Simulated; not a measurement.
**PbS: where the electrons are**

Aim: see in PbS how the density differs from that of free atoms, which states sit where, how the functional moves the density, where a hole goes, how the density follows a moved atom and how compression changes the bonding charge. The geometry is as listed and is not relaxed.

Method: DFT PBEsol, scalar-relativistic, plane waves, PAW.

**1. The structure to begin with**

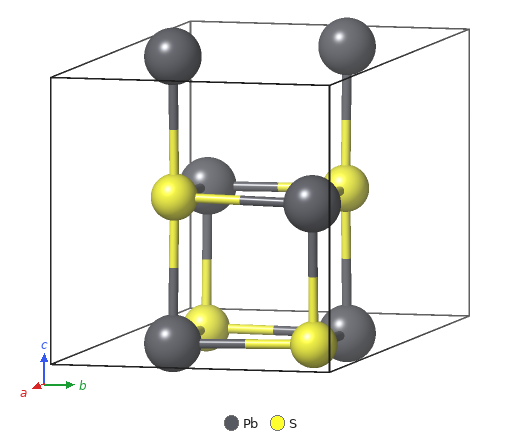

Start, viewed slightly off an axis; lead dark grey, sulfur yellow. The cell drawn here is the conventional one.

As a file:

```cif
data_structure
_symmetry_space_group_name_H-M 'P 1'
_symmetry_Int_Tables_number 1
_cell_length_a 11.2983
_cell_length_b 4.2501
_cell_length_c 4.2501
_cell_angle_alpha 89.966
_cell_angle_beta 90.000
_cell_angle_gamma 90.000
_cell_volume 204.09
loop_
_atom_site_label
_atom_site_type_symbol
_atom_site_fract_x
_atom_site_fract_y
_atom_site_fract_z
_atom_site_occupancy
Pb1 Pb 0.62458 0.25664 0.75664 1
Pb2 Pb 0.37542 0.75664 0.25664 1
S1 S 0.61368 0.76436 0.26436 1
S2 S 0.38632 0.26436 0.76436 1
```

The structure comes from the Materials Project (structure only).

**2. Self-consistent density**

input.yaml reads:

```yaml
crystal:
  lattice:
    - [11.29827708, 0.0, 0.0]
    - [0.0, 3.00437503, 3.00618079]
    - [0.0, -3.00437503, 3.00618079]
  atoms:
    - { symbol: Pb, position: [0.6245814, 0.25663803, 0.75663803] }
    - { symbol: Pb, position: [0.3754186, 0.75663803, 0.25663803] }
    - { symbol: S, position: [0.61367525, 0.76436197, 0.26436197] }
    - { symbol: S, position: [0.38632475, 0.26436197, 0.76436197] }
basis:
  ecutwfc: 500
  fft_grid_basis: typed
kpoints:
  mp_grid: { grid: [4, 8, 8] }
hamiltonian:
  xc: pbesol
  pseudopotentials: { kind: paw }
scf:
  occupations: { method: gaussian, width: 0.05 }
output:
  forces: true
  stress: true
  eigenvalues: true
  bader: true
  write_density: true
  volumetric_format: npy
  elf: true
```

On the command line:

```console
$ dft run input.yaml --threads 1 --pin off --max-ram 2560MiB --backend cpu --events-out ev --progress --plain --runs-dir out
```

Output (excerpt; [...] marks lines left out):

```text
Warning: RAYON_NUM_THREADS=1 ignored (pool sized by the plan → 1); use --threads N
[...]
Pseudopotentials: kind: paw
Pseudopotential: Pb, paw, valence charge 14, recommended cutoff 420 eV (normal), Pb.paw
Pseudopotential: S, paw, valence charge 6, recommended cutoff 420 eV (normal), S.paw
Functional definition: PBEsol
[...]
Crystal: 4 atoms, lattice volume = 204.085 Å³
Basis set: ecut = 500 eV, 5153 PW (Γ), exchange–correlation on 180×64×64 points (8 copies of the dense FFT grid, shifted against one another)
Bands: 24, of which v1, the nominal top of the filled ones, is band 20 counted from 1 (19 counted from 0)
Symmetry: 4 space group operations
Space group: Aem2 (ITA 39), of the structure as read, at distance tolerance 5.9e-5 Å
k-points: 63 of 256 (time reversal used)
[...]
SCF iter   1: F=—  HF=-25281.434172 eV  |F-HF|=—  |Δ(HF+E_count)|=         —  Δρ=2.76e-3  dr2=4.02e-2  ethr=1.77e-3  ⟨swp⟩=7.0  Hψ=7721  notcnv=0
[...]
SCF iter   7: F=-25281.424932 eV  HF=-25281.424932 eV  |F-HF|=1.18e-8  |Δ(HF+E_count)|=   6.58e-7  Δρ=2.14e-6  dr2=7.53e-9  ethr=2.50e-10  ⟨swp⟩=7.1  Hψ=7576  notcnv=0
[...]
SCF converged after 7 iterations
Free energy (F): -25281.424932 eV
[...]
E sigma→0 (E₀):  -25281.424932 eV
Fermi energy:    2.475383 eV
[...]
--- Forces (eV/Å), atoms counted from 1 ---
  atom   1  Pb    -0.25865566     0.00000000    -0.00279960
  atom   2  Pb     0.25865566     0.00000000    -0.00279960
  atom   3  S     -0.16853430     0.00000000     0.00279767
  atom   4  S      0.16853430     0.00000000     0.00279767
[...]
--- Stress (GPa, compression-positive) ---
       -0.912897       0.000000       0.000000
        0.000000      -1.506548       0.000000
        0.000000       0.000000      -1.503434
  P = ⅓ Tr σ = -1.3076 GPa (-13.076 kbar)
--- Band table (eV; the first three rows and the last of 63) ---
  k-point 0: bands = ["-14.6427", "-14.5374", "-14.5231", "-14.5195", "-14.5019", "-14.5017", "-14.5014", "-14.4821", "-14.4605", "-14.4604", "-11.0168", "-9.5680", "-5.4175", "-4.0449", "-1.4797", "-0.8824", "-0.8800", "0.1983", "0.1996", "1.2927", "3.7523", "5.4212", "6.3536", "6.7957"]
[...]
--- Bader charges: 4 sites ---
  site symbol  charge [e]  shift [e]
     0     Pb      0.9492     0.0000
     1     Pb      0.9492     0.0000
     2      S     -0.9492     0.0000
     3      S     -0.9492     0.0000
  estimated error of the sums over rays = 2.2e-4 e
```

Run time: 1.8 min. Hardware: 1 thread of Arm Neoverse N1, shared host; peak memory 0.59 GiB.

**3. Density, ELF and deformation density**

Axes a, b and c in the maps are those of this run's conventional cell (a, b, c = 11.298, 6.009, 6.012 Å).

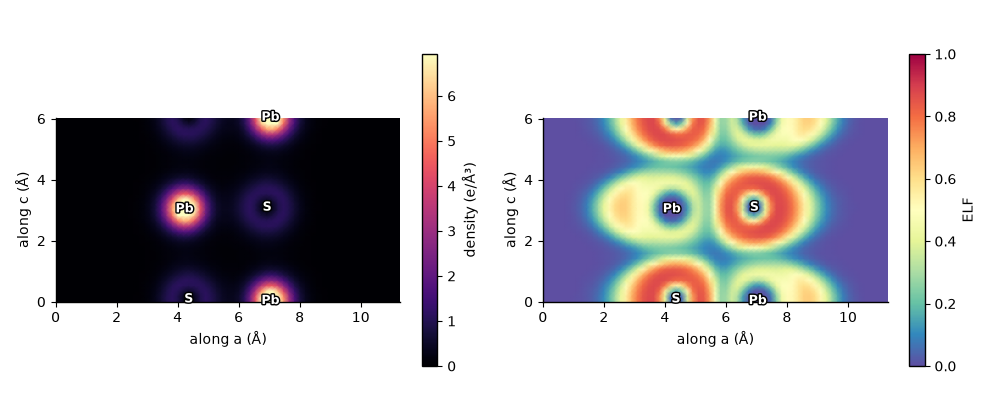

Density (left) and ELF (right) in a lattice plane of the grid's cell (edges 11.30 and 6.01 Å, at 0.250 of the third edge), which holds Pb and S. Only atoms in the plane are labelled; the density scale stops at 6.93 e/Å³. Both are smooth fields of the valence electrons: close to the nuclei they are not physical.

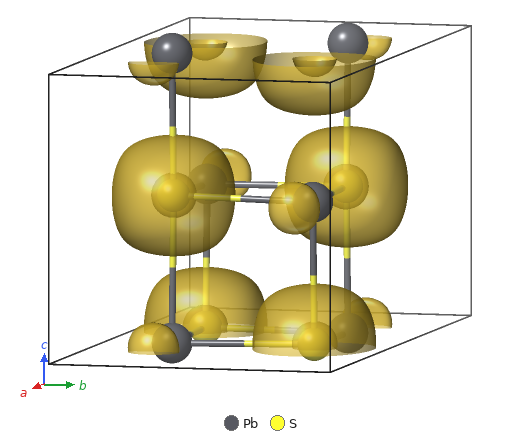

Surface of ELF = 0.58, drawn in one cell.

The highest ELF values outside the cores: 0.88 in the shell around S, 0.8 Å from S; 0.64 beside Pb, off the lines to its neighbours, 1.7 Å from Pb.

The reference for the deformation density is the superposition of neutral spherical atoms (taken from a run stopped after its first cycle, not shown).

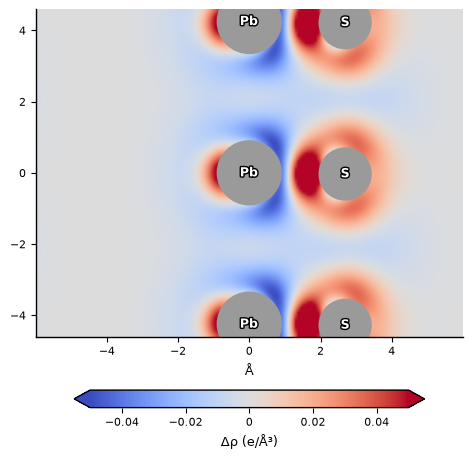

Density of the crystal less the sum of free-atom densities: a map on the (011) plane of the conventional cell, with grey discs over the atomic cores.

> Where does charge go when the atoms form this crystal?

Pb–S (2.69 Å): Δρ is +0.06 e/Å³ at the midpoint.
Pb–S (2.96 Å): Δρ is +0.03 e/Å³ at the midpoint, so little bond charge builds up halfway.
Pb–S (3.01 Å): Δρ is +0.02 e/Å³ at the midpoint, with little build-up between the atoms.
Outside the cores the largest gain is 0.09 e/Å³, 1.1 Å from a S nucleus, and the largest loss 0.05 e/Å³, 1.1 Å from a Pb nucleus.
In all about 0.22 e an atom is rearranged against the free atoms.
Bader charges: Pb +0.95 and S −0.95 e.

> Does the calculation give a gap?

It is gapped, with a Kohn–Sham gap of 1.8 eV on the k-point mesh.

**4. Energy-resolved densities and projections**

The windows are set from the levels of the base run, in eV from its Fermi level.

Changes to input.yaml since step 2:

```diff
@@ -20,9 +20,28 @@
   occupations: { method: gaussian, width: 0.05 }
+  n_extra_bands: 6
 output:
   forces: true
-  stress: true
+  stress: false
   eigenvalues: true
-  bader: true
-  write_density: true
+  bader: false
+  write_density: false
   volumetric_format: npy
-  elf: true
+  band_densities:
+    - { e_range: [-1.49, -0.88] }
+    - { e_range: [0.88, 1.49] }
+    - { e_range: [-5.02, -3.63] }
+    - { e_range: [-3.63, -2.26] }
+    - { e_range: [-5.03, -0.86] }
+    - { e_range: [-8.73, -6.49] }
+    - { e_range: [-13.52, -11.92] }
+  dos:
+    e_range: [-30, 8]
+    de: 0.02
+    method: { smearing: { sigma: 0.03, scheme: gaussian } }
+    projected: { site_lists: { Pb: [Pb], S: [S] } }
+checkpoint:
+  read: start.run
+  write: ck
+  compress: false
+  write_wavefunctions: false
+  write_every: 100000
```

On the command line:

```console
$ dft run input.yaml --threads 1 --pin off --max-ram 2560MiB --backend cpu --events-out ev --progress --plain --runs-dir out
```

Output (excerpt; [...] marks lines left out):

```text
Warning: RAYON_NUM_THREADS=1 ignored (pool sized by the plan → 1); use --threads N
scf.n_extra_bands = 6 over 20 filled bands (N_el = 40.0): the run solves 26 bands
[...]
[... 4 set-up lines as earlier in the session ...]
[...]
Crystal: 4 atoms, lattice volume = 204.085 Å³
Basis set: ecut = 500 eV, 5153 PW (Γ), exchange–correlation on 180×64×64 points (8 copies of the dense FFT grid, shifted against one another)
Bands: 26, of which v1, the nominal top of the filled ones, is band 20 counted from 1 (19 counted from 0)
[... 2 set-up lines as earlier in the session ...]
k-points: 63 of 256 (time reversal used)
[...]
  atom   1  Pb    -0.25865176     0.00000000    -0.00279745
  atom   2  Pb     0.25865176     0.00000000    -0.00279745
  atom   3  S     -0.16853776     0.00000000     0.00279832
  atom   4  S      0.16853776     0.00000000     0.00279832
[...]
--- Band table (eV; the first three rows and the last of 63) ---
[... band rows left out ...]
[...]
--- Band densities, each state counted as filled ---
  window                                       electrons  max residual (eV)  cut levels
  e_range: [-1.49, -0.88]                       1.906250             1.4e-6           0
  e_range: [0.88, 1.49]                         1.312500             1.4e-4           0
  e_range: [-5.02, -3.63]                       1.843750             1.5e-6           0
  e_range: [-3.63, -2.26]                       5.500000             2.3e-6           0
  e_range: [-5.03, -0.86]                      12.000000             2.3e-6           0
  e_range: [-8.73, -6.49]                       4.000000             1.6e-6           0
  e_range: [-13.52, -11.92]                     4.000000             2.4e-6           0
```

Run time: 74 s. Hardware: 1 thread of Arm Neoverse N1, shared host; peak memory 0.61 GiB.

```csv
window (eV from the valence-band maximum),what it holds,electrons a cell,main Löwdin character
−12.6 to −11.0 eV,a separate group of bands,4.00,S 3s (75 %) and Pb 6p (15 %)
−7.8 to −5.6 eV,a separate group of bands,4.00,"Pb 6s (75 %), S 3p (15 %) and S 3s (10 %)"
−4.1 to 0.0 eV,the whole upper valence band,12.00,S 3p (75 %) and Pb 6p (20 %)
−4.1 to −2.7 eV,the lower third of the upper valence band,1.84,S 3p (60 %) and Pb 6p (35 %)
−2.7 to −1.4 eV,the middle third of the upper valence band,5.50,S 3p (70 %) and Pb 6p (25 %)
−0.6 to 0.0 eV,the top of the valence band,1.91,"S 3p (75 %), Pb 6s (15 %) and Pb 6p (10 %)"
+1.8 to +2.4 eV,the bottom of the conduction band,1.31,Pb 6p (80 %) and S 3s (10 %)
```

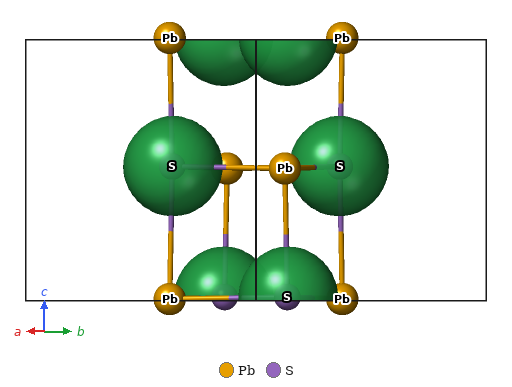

Density of the Kohn–Sham states from −12.6 to −11.0 eV about the valence-band maximum (a separate group of bands), scaled to one electron a cell: green surface at 0.02 1/Å³, in the conventional cell seen along [110].

> Describe these states.

Löwdin projections on the PAW files' atomic orbitals give S 3s (75 %) and Pb 6p (15 %).
In space (atomic cells sized by Bader volumes) the density divides as S about 85 % and Pb about 15 %.
The group holds 4 electrons' worth of states (spin counted) in the cell of the calculation (4 atoms).
The states are tightly held on the atoms.

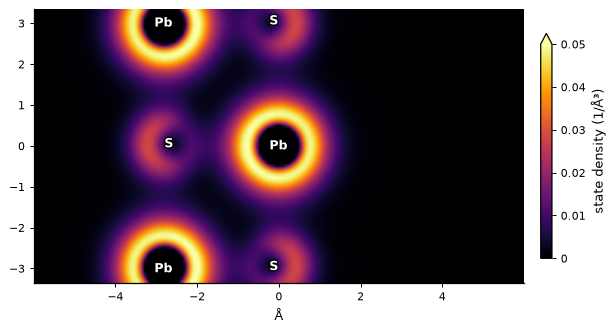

Density of the Kohn–Sham states from −7.8 to −5.6 eV about the valence-band maximum (a separate group of bands), scaled to one electron a cell: a map on the (010) plane of the conventional cell.

> What is the character of these states?

- Löwdin projections on the PAW files' atomic orbitals give Pb 6s (75 %), S 3p (15 %) and S 3s (10 %).
- In space (atomic cells sized by Bader volumes) the density divides as Pb about 70 % and S about 30 %.
- The group holds 4 electrons' worth of states (spin counted) in the cell of the calculation (4 atoms).

**5. The same cell with r2SCAN**

Changes to input.yaml since step 2:

```diff
@@ -16,3 +16,3 @@
 hamiltonian:
-  xc: pbesol
+  xc: r2scan
   pseudopotentials: { kind: paw }
@@ -27,2 +27 @@
   volumetric_format: npy
-  elf: true
```

On the command line:

```console
$ dft run input.yaml --threads 1 --pin off --max-ram 2560MiB --backend cpu --events-out ev --progress --plain --runs-dir out
```

Output:

```text
Warning: RAYON_NUM_THREADS=1 ignored (pool sized by the plan → 1); use --threads N
Engine: dft, aarch64-unknown-linux-gnu
[... 1 set-up line as earlier in the session ...]
Pseudopotential: Pb, paw, valence charge 14, recommended cutoff 500 eV (meta_gga), Pb.paw
Pseudopotential: S, paw, valence charge 6, recommended cutoff 500 eV (meta_gga), S.paw
Functional definition: r2SCAN
  parameter k0 = 0.174
  parameter k1 = 0.065
  parameter a1 = 4.9479
  exchange = r2scan_x(k0 = k0, k1 = k1, a1 = a1)
  correlation = r2scan_c
Crystal: 4 atoms, lattice volume = 204.085 Å³
Basis set: ecut = 500 eV, 5153 PW (Γ), exchange–correlation on 360×128×128 points (64 copies of the dense FFT grid, shifted against one another)
Bands: 24, of which v1, the nominal top of the filled ones, is band 20 counted from 1 (19 counted from 0)
[... 2 set-up lines as earlier in the session ...]
k-points: 63 of 256 (time reversal used)
Non-local potential: Pb, projectors of the file, l = 0: 2, l = 1: 2, l = 2: 2, l = 3: 2
Non-local potential: S, projectors of the file, l = 0: 2, l = 1: 2, l = 2: 2
PAW form: soft (Blöchl's): semilocal exchange-correlation on the pseudo side does not see the compensation charge
PAW frozen core: Pb, regenerated for the run's functional (the file was generated under x = pbe(κ = 0.804, μ = 0.2195149727645171), c = pbe(β = 0.06672455060314922))
PAW frozen core: S, regenerated for the run's functional (the file was generated under x = pbe(κ = 0.804, μ = 0.2195149727645171), c = pbe(β = 0.06672455060314922))
PAW one-centre angular grid: Pb, 590 points (default); XC on 160 Gauss nodes
PAW one-centre angular grid: S, 302 points (default); XC on 160 Gauss nodes
Initial density: superposition of atomic densities (neutral atoms: chi_scale 0, normalization atom), corrected by the library's trained network
Initial wavefunctions: pseudopotential atomic-orbital guess
Functional: x = r2scan, c = r2scan; τ floored in thin density (d = 2e-4 eV/Å³)
SCF iter   1: F=—  HF=-25655.669729 eV  |F-HF|=—  |Δ(HF+E_count)|=         —  Δρ=4.45e-3  dr2=3.57e-2  dr2_τ=1.09e-2  ethr=1.77e-3  ⟨swp⟩=6.9  Hψ=7617  notcnv=0
preconditioner: auto → Resta (q_TF=auto, 2.079 Å⁻¹)  ε∞=2.3  [insulator: Δε(μ)=2.230 eV  Ē_g=14.609 eV  σ=0.050 eV  W_gap=1.00  n_scr=26 (ndim 8)  ℏωp=16.4 eV  f_vac=0.429  D(μ)=0.00/eV (n_scr^D=0)  ε∞_Penn≈2.3  vacuum switching on, ρ_ref=1.5e-2 e/Å³]
SCF iter   2: F=—  HF=-25655.682603 eV  |F-HF|=—  |Δ(HF+E_count)|=   1.29e-2  Δρ=2.02e-3  dr2=8.13e-3  dr2_τ=1.79e-4  ethr=8.93e-5  ⟨swp⟩=3.0  Hψ=3537  notcnv=0
SCF iter   3: F=—  HF=-25655.683979 eV  |F-HF|=—  |Δ(HF+E_count)|=   1.38e-3  Δρ=5.03e-4  dr2=5.90e-4  dr2_τ=4.29e-5  ethr=2.03e-5  ⟨swp⟩=3.1  Hψ=2993  notcnv=0
SCF iter   4: F=—  HF=-25655.684194 eV  |F-HF|=—  |Δ(HF+E_count)|=   2.14e-4  Δρ=1.48e-4  dr2=6.99e-5  dr2_τ=6.64e-6  ethr=1.47e-6  ⟨swp⟩=2.1  Hψ=2136  notcnv=0
SCF iter   5: F=—  HF=-25655.684294 eV  |F-HF|=—  |Δ(HF+E_count)|=   1.00e-4  Δρ=3.55e-5  dr2=3.03e-6  dr2_τ=1.01e-7  ethr=1.75e-7  ⟨swp⟩=2.0  Hψ=2047  notcnv=0
SCF iter   6: F=—  HF=-25655.684303 eV  |F-HF|=—  |Δ(HF+E_count)|=   9.16e-6  Δρ=7.71e-6  dr2=1.74e-7  dr2_τ=9.19e-9  ethr=7.58e-9  ⟨swp⟩=2.0  Hψ=2762  notcnv=0
SCF iter   7: F=-25655.684303 eV  HF=-25655.684303 eV  |F-HF|=4.77e-10  |Δ(HF+E_count)|=   1.03e-7  Δρ=3.29e-6  dr2=2.77e-8  dr2_τ=1.26e-9  ethr=2.50e-10  ⟨swp⟩=6.8  Hψ=7567  notcnv=0
SCF 1 converged in 7 iterations: F = -25655.684303 eV  dr2 = 2.77e-8
SCF converged after 7 iterations
Free energy (F): -25655.684303 eV
Harris-Foulkes:  -25655.684303 eV  (|F-HF|=4.77e-10)
Internal energy: -25655.684303 eV  (E = F + TS)
E sigma→0 (E₀):  -25655.684303 eV
Fermi energy:    2.600599 eV
--- Per-component energies (eV) ---
  E_band       = -373.944946
  E_kinetic    = 784.658392
  E_local      = -7063.556099  (includes V_loc(G=0)·N_el)
  E_nonlocal   = 758.367904
  E_hartree    = 3142.548400
  E_xc         = -599.522214
  E_vxc        = -478.455891  (∫ρ·V_xc dr)
  E_paw        = -22082.707875  (= ΣΔE_a)
  E_vpaw       = -690.420150  (= ΣTr[D̂ρ^β])
  E_aug_tail   = 0.000040  (compensation charges beyond the density's cutoff)
  E_vtau       = 30.366647  (kinetic-family band-sum trace: ∫τ·v_τ [+ j·A + Jᵃ·Aᵃ] dr)
  E_ewald      = -597.184323
  E_core_change = 1.711471  (= ΣΔE_core)
  E_smearing   = -0.000000  (= −TS)
  E_closure    = 0.000000  (closes the sum)
  Σ components = -25655.684303   (vs F -25655.684303, Δ=0.00e0)
--- Forces (eV/Å), atoms counted from 1 ---
  atom   1  Pb    -0.11673596     0.00000000    -0.00343338
  atom   2  Pb     0.11673596     0.00000000    -0.00343338
  atom   3  S     -0.19836880     0.00000000     0.00342762
  atom   4  S      0.19836880     0.00000000     0.00342762
  max |Σ_I F_I| component: 1.15e-5 eV/Å
--- Stress (GPa, compression-positive) ---
       -0.659523       0.000000       0.000000
        0.000000      -0.508599       0.000000
        0.000000       0.000000      -0.509672
  P = ⅓ Tr σ = -0.5593 GPa (-5.593 kbar)
--- Band table (eV; the first three rows and the last of 63) ---
  k-point 0: bands = ["-15.4022", "-15.3078", "-15.2910", "-15.2717", "-15.2653", "-15.2574", "-15.2569", "-15.2462", "-15.2175", "-15.2171", "-11.6609", "-10.1990", "-5.6162", "-4.1664", "-1.6698", "-1.0587", "-1.0562", "0.0269", "0.0283", "1.1508", "3.9570", "5.7303", "6.7782", "7.1551"]
  k-point 1: bands = ["-15.3930", "-15.3032", "-15.2879", "-15.2719", "-15.2696", "-15.2619", "-15.2571", "-15.2443", "-15.2205", "-15.2174", "-11.5754", "-10.1842", "-5.8131", "-4.4610", "-1.5747", "-0.9336", "-0.8630", "0.1184", "0.3044", "1.1001", "4.0150", "5.7782", "6.1685", "6.6144"]
  k-point 2: bands = ["-15.3696", "-15.2914", "-15.2869", "-15.2791", "-15.2727", "-15.2694", "-15.2558", "-15.2397", "-15.2279", "-15.2186", "-11.3304", "-10.1788", "-6.2116", "-5.1234", "-1.2950", "-0.5828", "-0.4094", "0.3413", "0.9224", "0.9388", "4.2258", "4.7192", "5.5973", "5.8269"]
  k-point 62: bands = ["-15.3997", "-15.3997", "-15.2756", "-15.2755", "-15.2517", "-15.2515", "-15.2380", "-15.2379", "-15.2206", "-15.2203", "-10.1429", "-10.1428", "-5.4549", "-5.4473", "-2.6850", "-2.6746", "-1.2925", "-1.2909", "-0.0088", "-0.0035", "5.9112", "5.9194", "7.0352", "7.0383"]
--- Bader charges: 4 sites ---
  site symbol  charge [e]  shift [e]
     0     Pb      1.0394     0.0001
     1     Pb      1.0394     0.0001
     2      S     -1.0394     0.0001
     3      S     -1.0394     0.0001
  estimated error of the sums over rays = 2.7e-4 e
```

It took 2.3 min on 1 thread of Arm Neoverse N1, shared host; peak memory 0.85 GiB.

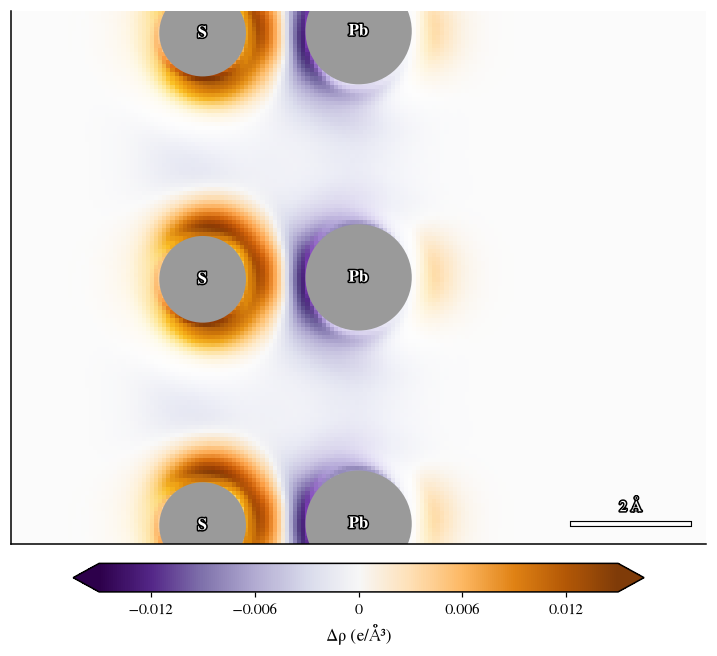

PbS: difference of two self-consistent densities at the same geometry, ρ(r2SCAN) − ρ(PBEsol), on the (011) plane of the conventional cell. Grey discs cover the cores, where the PAW densities can't be compared.

Both runs: unnamed code, plane waves and PAW, same cutoff and k-points.

> How does the change of level move the electrons?

r2SCAN has more density at the edge of the S core regions (up to 0.01 e/Å³) and less at the edge of the Pb core regions (by 0.01 e/Å³). Bader charges are Pb +0.95 and S −0.95 e with PBEsol and Pb +1.04 and S −1.04 e with r2SCAN. The gap on the mesh is 1.78 eV with PBEsol and 2.23 eV with r2SCAN.

[end of part 1 of 2]
